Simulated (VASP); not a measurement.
# TiAu: convergence with the PAW data sets and precision settings

Aim: find what the PAW data sets and precision settings change for TiAu, and what they cost. The atoms are off their equilibrium sites, so that forces can be compared too. The series runs use PBEsol. The PAW data sets tried: minimal 64: Ti Au; recommended 64: Ti_sv Au; recommended 54: Ti_sv Au; materialsproject 64: Ti_pv Au; gw 64: Ti_sv_GW Au_sv_GW. The precision settings tried: PREC = Low; PREC = Medium; PREC = Normal; PREC = Single; PREC = Accurate; LREAL = Auto; ADDGRID = .TRUE.; LASPH = .FALSE.. The atoms of the start are displaced at random from the sites of a Pmma cell.

Main program and level: VASP 6.6.1; PBEsol; plane waves and PAW (Ti, Au), in the first sound run; inputs show where later runs differ.

### 1. The starting structure

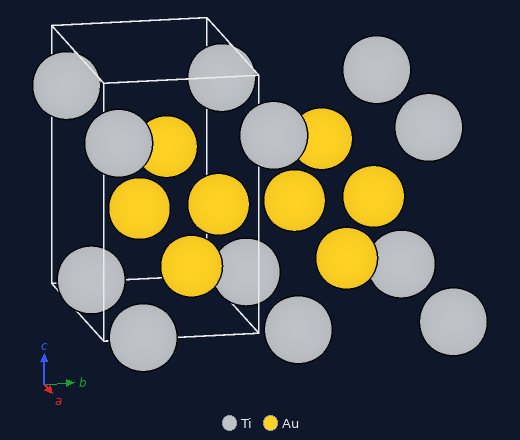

The starting structure, seen slightly off an axis (titanium light grey, gold yellow). 2×2×1 cells are drawn. Some periodic images of atoms are drawn too.

As a file:

```cif
data_structure
_symmetry_space_group_name_H-M 'P1'
_symmetry_Int_Tables_number 1
_cell_length_a 2.9552
_cell_length_b 4.6151
_cell_length_c 4.9475
_cell_angle_alpha 90.000
_cell_angle_beta 90.000
_cell_angle_gamma 90.000
_cell_volume 67.48
loop_
_atom_site_label
_atom_site_type_symbol
_atom_site_symmetry_multiplicity
_atom_site_Wyckoff_symbol
_atom_site_fract_x
_atom_site_fract_y
_atom_site_fract_z
_atom_site_occupancy
Ti1 Ti 1 a 0.99240 0.73756 0.17422 1
Ti2 Ti 1 a 0.99773 0.24825 0.81827 1
Au1 Au 1 a 0.51595 0.75638 0.66974 1
Au2 Au 1 a 0.51276 0.24587 0.31574 1
```

### 2. PAW data sets: minimal 64: Ti Au

Data sets differ in which electrons are valence and how hard the partial waves are. PBEsol restores the gradient expansion of exchange and is tuned for the cells of solids.

The input, INCAR:

```
SYSTEM = TiAu
PREC = Accurate
ENCUT = 400
EDIFF = 1E-06
NELM = 100
ISMEAR = -1
SIGMA = 0.05
LREAL = .FALSE.
ALGO = Normal
GGA = PS
NBANDS = 21
LASPH = .TRUE.
LORBIT = 11
LWAVE = .FALSE.
LCHARG = .FALSE.
KPAR = 4
ISIF = 2
```

The input, POSCAR:

```
TiAu
1.0
    4.6150713700      0.0000000000      0.0000000000
    0.0000000000      2.9551944000      0.0000000000
    0.0000000000      0.0000000000      4.9475130000
Ti Au
2 2
Direct
    0.2624400000      0.0076010000      0.8257780000
    0.7517470000      0.0022670000      0.1817300000
    0.2436210000      0.4840530000      0.3302620000
    0.7541260000      0.4872420000      0.6842590000
```

The input, KPOINTS:

```
Automatic mesh
0
Gamma
5 8 5
0 0 0
```

Potentials, in the order of the species: Ti and Au (PBE family, release 64).

Command:

```sh
$ mpirun -np 4 vasp_std
```

Log:

```text
[banner, memory and clock lines left out]
running    4 mpi-ranks, on    1 nodes
 distrk:  each k-point on    1 cores,    4 groups
 distr:  one band on    1 cores,    1 groups

 POSCAR found type information on POSCAR TiAu
 POSCAR found :  2 types and       4 ions
|                                                                             |
|               ----> ADVICE to this user running VASP <----                  |
|                                                                             |
|     You enforced a specific xc type in the INCAR file but a different       |
|     [... a line on the potential file left out ...]
|     I HOPE YOU KNOW WHAT YOU ARE DOING!                                     |
|                                                                             |

 LDA part: xc-table for (Slater+PW92), standard interpolation
 POSCAR, INCAR and KPOINTS ok, starting setup
 FFT: planning ... GRIDC
 FFT: planning ... GRID_SOFT
 FFT: planning ... GRID
 WAVECAR not read
 entering main loop
       N       E                     dE             d eps       ncg     rms          rms(c)
DAV:   1     0.185237959994E+03    0.18524E+03   -0.10592E+04  4242   0.111E+03
DAV:   2     0.262841999868E+00   -0.18498E+03   -0.16894E+03  4422   0.253E+02
DAV:   3    -0.291837566907E+02   -0.29447E+02   -0.27569E+02  6400   0.849E+01
DAV:   4    -0.299595697792E+02   -0.77581E+00   -0.77009E+00  4726   0.172E+01
DAV:   5    -0.299696904671E+02   -0.10121E-01   -0.10110E-01  5026   0.200E+00    0.195E+01
DAV:   6    -0.263119300905E+02    0.36578E+01   -0.98861E+00  4569   0.232E+01    0.647E+00
DAV:   7    -0.260194815434E+02    0.29245E+00   -0.16610E+00  5640   0.849E+00    0.342E+00
DAV:   8    -0.260272351950E+02   -0.77537E-02   -0.24516E-01  5945   0.336E+00    0.264E+00
DAV:   9    -0.259991025869E+02    0.28133E-01   -0.21774E-01  5961   0.291E+00    0.129E+00
DAV:  10    -0.259844964670E+02    0.14606E-01   -0.75709E-02  6052   0.194E+00    0.313E-01
DAV:  11    -0.259822848768E+02    0.22116E-02   -0.10156E-02  5235   0.713E-01    0.469E-02
DAV:  12    -0.259822785220E+02    0.63547E-05   -0.12731E-04  5271   0.681E-02    0.191E-02
DAV:  13    -0.259822822764E+02   -0.37544E-05   -0.95158E-06  4642   0.222E-02    0.630E-03
DAV:  14    -0.259822815926E+02    0.68385E-06   -0.11216E-06  2975   0.871E-03
   1 F= -.25982282E+02 E0= -.25954619E+02  d E =-.553254E-01
```

It took 9.8 s on 4 MPI ranks of Intel Xeon 6975P-C (Granite Rapids), shared host; peak memory 0.84 GiB; 37 s of CPU time.

Lines that name or quote the potential files are left out of all logs, and their timing lines are given in words.

OUTCAR, selected parts (step 2):

```text
ion  position               nearest neighbor table
   1  0.262  0.008  0.826-   4 2.77   3 2.83   4 2.83   4 2.83   2 2.86   3 2.87   4 2.89   3 2.90
                             3 2.94   2 2.94
   2  0.752  0.002  0.182-   3 2.78   3 2.84   3 2.84   4 2.85   1 2.86   4 2.87   4 2.89   3 2.90
                             4 2.92   1 2.94
   3  0.244  0.484  0.330-   2 2.78   1 2.83   2 2.84   2 2.84   4 2.86   1 2.87   2 2.90   1 2.90
                             4 2.94   1 2.94
   4  0.754  0.487  0.684-   1 2.77   1 2.83   1 2.83   2 2.85   3 2.86   2 2.87   1 2.89   2 2.89
                             2 2.92   3 2.94

  LATTYP: Found a simple orthorhombic cell.
 ALAT       =     2.9551944000
 B/A-ratio  =     1.5616811435
 C/A-ratio  =     1.6741751406

 Subroutine GETGRP returns: Found  1 space group operations
 (whereof  1 operations were pure point group operations)

The static configuration has the point symmetry C_1 .

 Found    101 irreducible k-points:

   k-points           NKPTS =    101   k-points in BZ     NKDIM =    101   number of bands    NBANDS=     21

   dimension x,y,z NGX =    30 NGY =   20 NGZ =   32
   dimension x,y,z NGXF=    60 NGYF=   40 NGZF=   64

   ENCUT  =  400.0 eV  29.40 Ry    5.42 a.u.   7.53  4.82  8.07*2*pi/ulx,y,z

   NELECT =      30.0000    total number of electrons

 k-points in reciprocal lattice and weights: Automatic mesh
   0.00000000  0.00000000  0.00000000       0.005
   0.20000000  0.00000000  0.00000000       0.010
   0.40000000  0.00000000  0.00000000       0.010
   0.00000000  0.12500000  0.00000000       0.010
   0.20000000  0.12500000  0.00000000       0.010
  -0.20000000  0.12500000  0.00000000       0.010
   0.40000000  0.12500000  0.00000000       0.010
  -0.40000000  0.12500000  0.00000000       0.010
   0.00000000  0.25000000  0.00000000       0.010
[...]
0.40000000  0.50000000  0.40000000       0.010
   0.40000000  0.50000000 -0.40000000       0.010

 average (electrostatic) potential at core
       1 -23.2909       2 -23.2968       3 -67.5796       4 -67.5930

 E-fermi :   6.5269

 k-point     1 :       0.0000    0.0000    0.0000
  band No.  band energies     occupation
    ...
     12       3.7226      2.00000
     13       5.2897      2.00000
     14       6.1977      1.99724
     15       6.3133      1.97245
     16       6.5584      0.69504
     17       6.5963      0.39891
     18       8.1956      0.00000
     19       8.4299      0.00000
     20       8.5291      0.00000
     21       8.7971      0.00000

 k-point     2 :       0.2000    0.0000    0.0000
  band No.  band energies     occupation
    ...
     12       3.4657      2.00000
     13       5.4715      2.00000
     14       5.8645      2.00000
     15       6.2455      1.99282
     16       6.5440      0.83028
     17       6.8489      0.00318
     18       8.0934      0.00000
     19       8.2998      0.00000
     20       8.5589      0.00000
     21       8.7010      0.00000

 k-point     3 :       0.4000    0.0000    0.0000
  band No.  band energies     occupation
    ...
     11       2.6801      2.00000
     12       2.8490      2.00000
     13       5.7257      2.00000
     14       6.1002      1.99961
     15       6.4534      1.62579
     16       6.7874      0.01085
     17       7.0485      0.00006
     18       7.2490      0.00000
     19       8.1591      0.00000
     20       8.2763      0.00000
    ...

  Total       -2.1852409     -4.0417193     -2.2701450      0.0437898     -0.0788732     -0.1105441
  in kB      -51.8869910    -95.9677488    -53.9029787      1.0397578     -1.8727891     -2.6247917
  external PRESSURE =     -67.2525728 kB  Pullay stress =       0.0000000 kB

  energy-cutoff  :      400.00
  volume of cell :       67.48
      direct lattice vectors                 reciprocal lattice vectors
     4.615071370  0.000000000  0.000000000     0.216681373  0.000000000  0.000000000
     0.000000000  2.955194400  0.000000000     0.000000000  0.338387214  0.000000000
     0.000000000  0.000000000  4.947513000     0.000000000  0.000000000  0.202121753

 POSITION                                       TOTAL-FORCE (eV/Angst)
 -----------------------------------------------------------------------------------
      1.21118      0.02246      4.08555        -0.192807     -0.184880     -0.258283
      3.46937      0.00670      0.89911        -0.095875     -0.158428      0.411426
      1.12433      1.43047      1.63398         0.249160      0.184971     -0.149146
      3.48035      1.43989      3.38538         0.039522      0.158337     -0.003996
 -----------------------------------------------------------------------------------
    total drift:                               -0.000296     -0.000464      0.000243

  FREE ENERGIE OF THE ION-ELECTRON SYSTEM (eV)
  ---------------------------------------------------
  free  energy   TOTEN  =       -25.9822815926 eV

  energy  without entropy=      -25.9269562358  energy(sigma->0) =      -25.95461891

 total charge
# of ion       s       p       d       tot
------------------------------------------
    1        0.437   0.550   2.355   3.343
    2        0.435   0.547   2.351   3.334
    3        0.700   0.500   8.565   9.765
    4        0.702   0.503   8.564   9.769
--------------------------------------------------
tot          2.275   2.101  21.835  26.210

[... 3 further parts left out ...]
```

The k-mesh is coarse for a metal. The PAW data sets were made with PBE, which is usual practice but a small mismatch for other functionals. The data set Ti keeps the semicore shell frozen, which is cheaper and a little less accurate.

This step gave:

```yaml
scf_cycles: 14
electrons: 30
bands: 21
irreducible_k_points: 101
symmetry_operations: 1
free_energy_toten: -25.98 eV
energy_at_zero_smearing: -25.95 eV
fermi_energy: 6.527 eV
pressure: -6.725 GPa
metallic: yes
```

The series starts at -6.4887 eV an atom and -6.73 GPa, after 14 cycles in 9.8 s.

### 3. PAW data sets: recommended 64: Ti sv Au

This step: PBEsol; plane waves and PAW (Ti_sv, Au) (VASP 6.6.1).

INCAR: that of step 2 with these lines changed.

```diff
@@ -10,3 +10,3 @@
 GGA = PS
-NBANDS = 21
+NBANDS = 29
 LASPH = .TRUE.
```

POSCAR is that of step 2.

KPOINTS is that of step 2.

PAW data sets: Ti_sv and Au (PBE family, release 64).

Command:

```sh
$ mpirun -np 4 vasp_std
```

Log:

```text
[banner, memory and clock lines left out]
running    4 mpi-ranks, on    1 nodes
[...]
[... a notice as in an earlier step ...]

 LDA part: xc-table for (Slater+PW92), standard interpolation
 POSCAR, INCAR and KPOINTS ok, starting setup
[...]
entering main loop
       N       E                     dE             d eps       ncg     rms          rms(c)
DAV:   1     0.466783103793E+03    0.46678E+03   -0.19959E+04  5866   0.154E+03
DAV:   2     0.208425824211E+02   -0.44594E+03   -0.42887E+03  6088   0.460E+02
DAV:   3    -0.268385948443E+02   -0.47681E+02   -0.46324E+02  9743   0.132E+02
DAV:   4    -0.299480268081E+02   -0.31094E+01   -0.30636E+01  7703   0.305E+01
[...]
DAV:  14    -0.261389600611E+02    0.23584E-05   -0.99540E-06  8081   0.232E-02    0.134E-02
DAV:  15    -0.261389610824E+02   -0.10213E-05   -0.40469E-06  6552   0.159E-02    0.249E-03
DAV:  16    -0.261389609784E+02    0.10395E-06   -0.46678E-07  4014   0.682E-03
   1 F= -.26138961E+02 E0= -.26111536E+02  d E =-.548496E-01
```

Elapsed: 15 s, on 4 MPI ranks; peak memory 0.92 GiB.

From OUTCAR (step 3):

```text
  Total       -1.9695556     -3.7737202     -2.1518792      0.0438334     -0.0811363     -0.0955486
  in kB      -46.7656974    -89.6043008    -51.0948395      1.0407932     -1.9265246     -2.2687342
  external PRESSURE =     -62.4882792 kB  Pullay stress =       0.0000000 kB

 POSITION                                       TOTAL-FORCE (eV/Angst)
 -----------------------------------------------------------------------------------
      1.21118      0.02246      4.08555        -0.205378     -0.189238     -0.290158
      3.46937      0.00670      0.89911        -0.092182     -0.162620      0.446078
      1.12433      1.43047      1.63398         0.255098      0.189552     -0.157198
      3.48035      1.43989      3.38538         0.042462      0.162306      0.001278
 -----------------------------------------------------------------------------------
    total drift:                                0.000045     -0.000197      0.000453

  FREE ENERGIE OF THE ION-ELECTRON SYSTEM (eV)
  ---------------------------------------------------
  free  energy   TOTEN  =       -26.1389609784 eV

  energy  without entropy=      -26.0841114000  energy(sigma->0) =      -26.11153619

[... 1 part as in an earlier step ...]

[... 2 further parts left out ...]
[key lines of the parts left out:]
E-fermi :   9.3032
```

With 46 valence electrons the pressure is -6.25 GPa, +0.48 GPa from the first of the series, after 16 cycles in 15 s.

### 4. PAW data sets: recommended 54: Ti sv Au

INCAR is that of step 3.

POSCAR is that of step 3.

KPOINTS is that of step 3.

PAW data sets: Ti_sv and Au (PBE family, release 54).

Command:

```sh
$ mpirun -np 4 vasp_std
```

Log:

```text
[... set-up lines as in an earlier step ...]
 entering main loop
       N       E                     dE             d eps       ncg     rms          rms(c)
[... 16 cycles as in an earlier step ...]
   1 F= -.26138961E+02 E0= -.26111536E+02  d E =-.548496E-01
```

Run time: 15 s. Hardware: 4 MPI ranks; peak memory 0.92 GiB; 58 s of CPU time.

OUTCAR, selected parts (step 4):

```text
[... 6 parts as in an earlier step ...]

[... 1 further part left out ...]
[key lines of the parts left out:]
E-fermi :   9.3032
```

With 46 valence electrons the pressure is -6.25 GPa, +0.48 GPa from the first of the series, after 16 cycles in 15 s.

### 5. PAW data sets: materialsproject 64: Ti pv Au

This step: PBEsol; plane waves and PAW (Ti_pv, Au) (VASP 6.6.1).

INCAR: that of step 4 with these lines changed.

```diff
@@ -10,3 +10,3 @@
 GGA = PS
-NBANDS = 29
+NBANDS = 27
 LASPH = .TRUE.
```

POSCAR is that of step 4.

KPOINTS is that of step 4.

PAW data sets: Ti_pv and Au (PBE family, release 64).

Command:

```sh
$ mpirun -np 4 vasp_std
```

Log:

```text
[... set-up lines as in an earlier step ...]
 entering main loop
       N       E                     dE             d eps       ncg     rms          rms(c)
DAV:   1     0.373865025666E+03    0.37387E+03   -0.18258E+04  5462   0.137E+03
DAV:   2     0.600240462403E+01   -0.36786E+03   -0.35703E+03  5487   0.415E+02
DAV:   3    -0.292277292217E+02   -0.35230E+02   -0.33749E+02  7583   0.108E+02
DAV:   4    -0.301064593322E+02   -0.87873E+00   -0.87199E+00  6493   0.199E+01
[...]
DAV:  12    -0.260810012462E+02    0.30013E-04   -0.37349E-04  7208   0.142E-01    0.294E-02
DAV:  13    -0.260810033705E+02   -0.21243E-05   -0.18530E-05  6625   0.304E-02    0.838E-03
DAV:  14    -0.260810025715E+02    0.79898E-06   -0.17175E-06  4550   0.108E-02
   1 F= -.26081003E+02 E0= -.26053517E+02  d E =-.549712E-01
```

Run time: 12 s. Hardware: 4 MPI ranks; peak memory 0.9 GiB; 47 s of CPU time.

OUTCAR, selected parts (step 5):

```text
  Total       -1.8741058     -3.6784422     -2.0431493      0.0442343     -0.0807175     -0.0969230
  in kB      -44.4993080    -87.3419921    -48.5131264      1.0503112     -1.9165801     -2.3013681
  external PRESSURE =     -60.1181422 kB  Pullay stress =       0.0000000 kB

 POSITION                                       TOTAL-FORCE (eV/Angst)
 -----------------------------------------------------------------------------------
      1.21118      0.02246      4.08555        -0.203581     -0.188562     -0.288253
      3.46937      0.00670      0.89911        -0.092177     -0.161807      0.443676
      1.12433      1.43047      1.63398         0.253714      0.188730     -0.154980
      3.48035      1.43989      3.38538         0.042043      0.161639     -0.000444
 -----------------------------------------------------------------------------------
    total drift:                               -0.000342     -0.000863      0.000540

  FREE ENERGIE OF THE ION-ELECTRON SYSTEM (eV)
  ---------------------------------------------------
  free  energy   TOTEN  =       -26.0810025715 eV

  energy  without entropy=      -26.0260313768  energy(sigma->0) =      -26.05351697

[... 1 part as in an earlier step ...]

[... 2 further parts left out ...]
[key lines of the parts left out:]
E-fermi :   8.0242
```

With 42 valence electrons the pressure is -6.01 GPa, +0.71 GPa from the first of the series, after 14 cycles in 12 s.

### 6. PAW data sets: GW 64: Ti sv GW Au sv GW

This step: PBEsol; plane waves and PAW (Ti_sv_GW, Au_sv_GW) (VASP 6.6.1).

INCAR: that of step 5 with these lines changed.

```diff
@@ -2,3 +2,3 @@
 PREC = Accurate
-ENCUT = 400
+ENCUT = 500
 EDIFF = 1E-06
@@ -10,3 +10,3 @@
 GGA = PS
-NBANDS = 27
+NBANDS = 38
 LASPH = .TRUE.
```

POSCAR is that of step 5.

KPOINTS is that of step 5.

PAW data sets: Ti_sv_GW and Au_sv_GW (PBE family, release 64).

Command:

```sh
$ mpirun -np 4 vasp_std
```

Log:

```text
[... set-up lines as in an earlier step ...]
 entering main loop
       N       E                     dE             d eps       ncg     rms          rms(c)
DAV:   1     0.180554439289E+04    0.18055E+04   -0.30450E+04  9196   0.237E+03
DAV:   2     0.272993547923E+03   -0.15326E+04   -0.14950E+04 10516   0.138E+03
DAV:   3     0.273274997281E+01   -0.27026E+03   -0.25796E+03 14008   0.691E+02
DAV:   4    -0.317344360973E+02   -0.34467E+02   -0.31977E+02 15144   0.250E+02
[...]
DAV:  18    -0.294115135355E+02   -0.39343E-05   -0.39380E-05  8056   0.311E-02    0.191E-03
DAV:  19    -0.294115153052E+02   -0.17697E-05   -0.18236E-05  7776   0.203E-02    0.669E-04
DAV:  20    -0.294115160780E+02   -0.77286E-06   -0.79570E-06  7496   0.174E-02
   1 F= -.29411516E+02 E0= -.29384149E+02  d E =-.547345E-01
```

Run time: 40 s. Hardware: 4 MPI ranks; peak memory 1.5 GiB.

From OUTCAR (step 6):

```text
  Total       -2.3548378     -4.1673603     -2.5420465      0.0436769     -0.0806932     -0.0982185
  in kB      -55.9139476    -98.9510057    -60.3590852      1.0370772     -1.9160021     -2.3321286
  external PRESSURE =     -71.7413462 kB  Pullay stress =       0.0000000 kB

 POSITION                                       TOTAL-FORCE (eV/Angst)
 -----------------------------------------------------------------------------------
      1.21118      0.02246      4.08555        -0.204102     -0.186396     -0.293539
      3.46937      0.00670      0.89911        -0.089859     -0.160512      0.447631
      1.12433      1.43047      1.63398         0.254261      0.186973     -0.162916
      3.48035      1.43989      3.38538         0.039700      0.159936      0.008824
 -----------------------------------------------------------------------------------
    total drift:                                0.000352     -0.000128     -0.000279

  FREE ENERGIE OF THE ION-ELECTRON SYSTEM (eV)
  ---------------------------------------------------
  free  energy   TOTEN  =       -29.4115160780 eV

  energy  without entropy=      -29.3567815869  energy(sigma->0) =      -29.38414883

[... 3 further parts left out ...]
[key lines of the parts left out:]
E-fermi :   8.9366
```

With 62 valence electrons the pressure is -7.17 GPa, -0.45 GPa from the first of the series, after 20 cycles in 40 s.

[end of part 1 of 3]

[Lines on the potential files, build, host, timing and source positions are cut from VASP's logs without a mark.]

[Logs are printed without paths, hosts, clocks, repeated set-up lines and the standing remarks that a program may print on its own settings, such as how far it seeks lower states.]

[Hosts, paths, dates, database ids (printed as entryN), source tags and the programs' standing remarks are cut or masked in the printed files.]

[A measured line is paired with the nearest computed mode of its activity, which favours agreement.]

[In band tables of VASP the shares of atoms and orbitals are scaled to a sum of 1 inside the atoms' spheres.]
